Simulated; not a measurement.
# The first electron to leave I⁸⁺

Aim: remove one electron from each of the outer sub-shells of I⁸⁺ ([Kr] 4d9) in turn, let the ion relax, and find the cheapest removal. The parent's configuration is the lowest that an earlier search found at this level.

The numbers are computed with a radial shooting solver on a logarithmic mesh, Libxc functionals (scalar-relativistic Kohn-Sham, r2SCAN, spin-polarised, spherical densities, finite nucleus; open shells are filled with parallel spins first), except any that are marked as measured or tabulated.

1 further run of the same task is left out (set aside as unsound or not needed).

**1. What is computed**

- element: iodine (Z = 53)
- charge: +8
- electrons: 45
- configuration: [Kr] 4d9
- nuclear rms radius: 4.75 fm

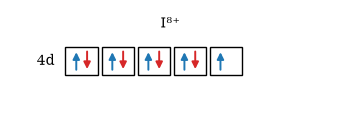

The shells outside the core, filled by Hund's rule for the drawing.

In the logs a row gives level, spin channel, occupation and eigenvalue; Etot, Ekin, Encl (electron-nucleus), Eh (Hartree) and Exc are energies, all in hartree; err is the last residual, it the number of iterations.

**2. The parent, I⁸⁺**

From an earlier run at this level the parent has E = -7100.058635 hartree and these outer levels (eV):

| level | occupation | energy (eV) |
| --- | --- | --- |
| 3d up | 5 | -730.60 |
| 3d down | 5 | -730.21 |
| 4s up | 1 | -301.04 |
| 4s down | 1 | -299.56 |
| 4p up | 3 | -246.10 |
| 4p down | 3 | -244.63 |
| 4d up | 5 | -164.73 |
| 4d down | 4 | -163.29 |

**3. Remove 4d: [Kr] 4d8**

Settings of this run:

```text
Z 53
configuration [Kr] 4d8
relativity scalar-relativistic
functional r2scan,r2scan
spin polarised
nucleus finite rms 4.75 fm
c 137.035999084
```

The log of the run:

```text
1s      1   1.0000       -1219.82077725
2s      1   1.0000        -193.78558919
2p      1   3.0000        -174.38560720
3s      1   1.0000         -43.68160841
3p      1   3.0000         -37.35582228
3d      1   5.0000         -27.91235958
4s      1   1.0000         -12.03379990
4p      1   3.0000          -9.99699422
4d      1   5.0000          -6.96901131
1s      2   1.0000       -1219.82085557
2s      2   1.0000        -193.74373301
2p      2   3.0000        -174.35419516
3s      2   1.0000         -43.67278860
3p      2   3.0000         -37.34229462
3d      2   5.0000         -27.88203600
4s      2   1.0000         -11.91867546
4p      2   3.0000          -9.88172004
4d      2   3.0000          -6.85629774
Etot -7093.633842680547
Ekin 7447.071612904718
Encl -16923.990584404106
Eh 2560.0308108834956
Exc -176.74568206465506
err 9.64437659615161e-07
it 12
```

E − E(parent) = 174.83 eV.

**4. Remove 4p: [Ar] 3d10 4s2 4p5 4d9**

Settings, as their differences from step 3:

```diff
@@ -1,3 +1,3 @@
 Z 53
-configuration [Kr] 4d8
+configuration [Ar] 3d10 4s2 4p5 4d9
 relativity scalar-relativistic
```

The log of the run:

```text
1s      1   1.0000       -1219.98121351
2s      1   1.0000        -193.86072929
2p      1   3.0000        -174.47133489
3s      1   1.0000         -43.75868816
3p      1   3.0000         -37.43377527
3d      1   5.0000         -27.98454217
4s      1   1.0000         -12.08307899
4p      1   3.0000         -10.04209107
4d      1   5.0000          -7.00609365
1s      2   1.0000       -1219.96079228
2s      2   1.0000        -193.83460701
2p      2   3.0000        -174.44065164
3s      2   1.0000         -43.74435767
3p      2   3.0000         -37.41313742
3d      2   5.0000         -27.95350597
4s      2   1.0000         -11.95238689
4p      2   2.0000          -9.91581273
4d      2   4.0000          -6.89148480
Etot -7090.611166184072
Ekin 7443.8041696003675
Encl -16914.97985381177
Eh 2557.0785061052643
Exc -176.5139880779361
err 5.619412188509739e-07
it 12
```

E − E(parent) = 257.08 eV.

**5. Remove 4s: [Ar] 3d10 4s1 4p6 4d9**

Settings of this run:

```text
Z 53
configuration [Ar] 3d10 4s1 4p6 4d9
relativity scalar-relativistic
functional r2scan,r2scan
spin polarised
nucleus finite rms 4.75 fm
c 137.035999084
```

The log of the run:

```text
1s      1   1.0000       -1220.01664079
2s      1   1.0000        -193.90165496
2p      1   3.0000        -174.50738252
3s      1   1.0000         -43.80359873
3p      1   3.0000         -37.47775795
3d      1   5.0000         -28.02903537
4s      1   1.0000         -12.10866866
4p      1   3.0000         -10.06462276
4d      1   5.0000          -7.02450805
1s      2   1.0000       -1220.00101689
2s      2   1.0000        -193.87047170
2p      2   3.0000        -174.47995778
3s      2   1.0000         -43.78538656
3p      2   3.0000         -37.45557129
3d      2   5.0000         -27.99662412
4s      2   0.0000         -11.96746920
4p      2   3.0000          -9.93266272
4d      2   4.0000          -6.90931597
Etot -7088.576277525129
Ekin 7441.274565899864
Encl -16909.045797409635
Eh 2555.6030504172677
Exc -176.40809643262554
err 5.466063604201995e-07
it 12
```

E − E(parent) = 312.45 eV.

**6. Remove 3d: [Ar] 3d9 4s2 4p6 4d9**

Settings of this run:

```text
Z 53
configuration [Ar] 3d9 4s2 4p6 4d9
relativity scalar-relativistic
functional r2scan,r2scan
spin polarised
nucleus finite rms 4.75 fm
c 137.035999084
```

The log of the run:

```text
1s      1   1.0000       -1221.33332205
2s      1   1.0000        -195.36357875
2p      1   3.0000        -175.96356252
3s      1   1.0000         -44.70994908
3p      1   3.0000         -38.39307977
3d      1   5.0000         -29.05665999
4s      1   1.0000         -12.25043372
4p      1   3.0000         -10.18788633
4d      1   5.0000          -7.12625341
1s      2   1.0000       -1221.33310063
2s      2   1.0000        -195.21757492
2p      2   3.0000        -175.85460324
3s      2   1.0000         -44.57240594
3p      2   3.0000         -38.24877055
3d      2   4.0000         -28.87693709
4s      2   1.0000         -12.17640223
4p      2   3.0000         -10.11504022
4d      2   4.0000          -7.05508723
Etot -7072.229297323932
Ekin 7425.888870016615
Encl -16845.91369575203
Eh 2522.8498930977994
Exc -175.05436468631558
err 5.523078736544117e-07
it 12
```

E − E(parent) = 757.27 eV.

**7. What came out**

| case | final configuration | Δ-SCF (eV) | −ε of the level emptied (eV) |
| --- | --- | --- | --- |
| remove 4d | [Kr] 4d8 | 174.83 | 163.29 |
| remove 4p | [Ar] 3d10 4s2 4p5 4d9 | 257.08 | 244.63 |
| remove 4s | [Ar] 3d10 4s1 4p6 4d9 | 312.45 | 299.56 |
| remove 3d | [Ar] 3d9 4s2 4p6 4d9 | 757.27 | 730.21 |

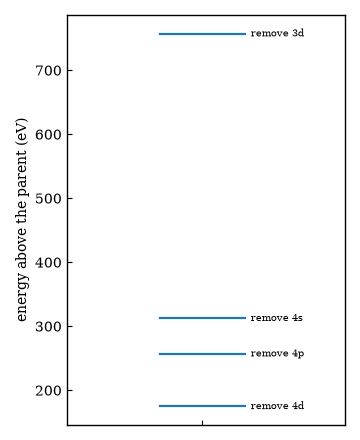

Cost of each removal (blue) and rearrangement (red).

**Reading.** The 4d electron leaves first, at 174.83 eV; the next cheapest, 4p, costs 257.08 eV. 4d is also the highest occupied level of the parent. NIST lists 171 eV (theoretical), between the same two configurations. Open shells are spherical and high-spin; term and fine-structure splittings are not resolved. Spin-orbit splitting is averaged out at the scalar-relativistic level.

Timing: 5 timed runs behind this needed 0.12 s of wall time each, on one thread (processor not recorded).
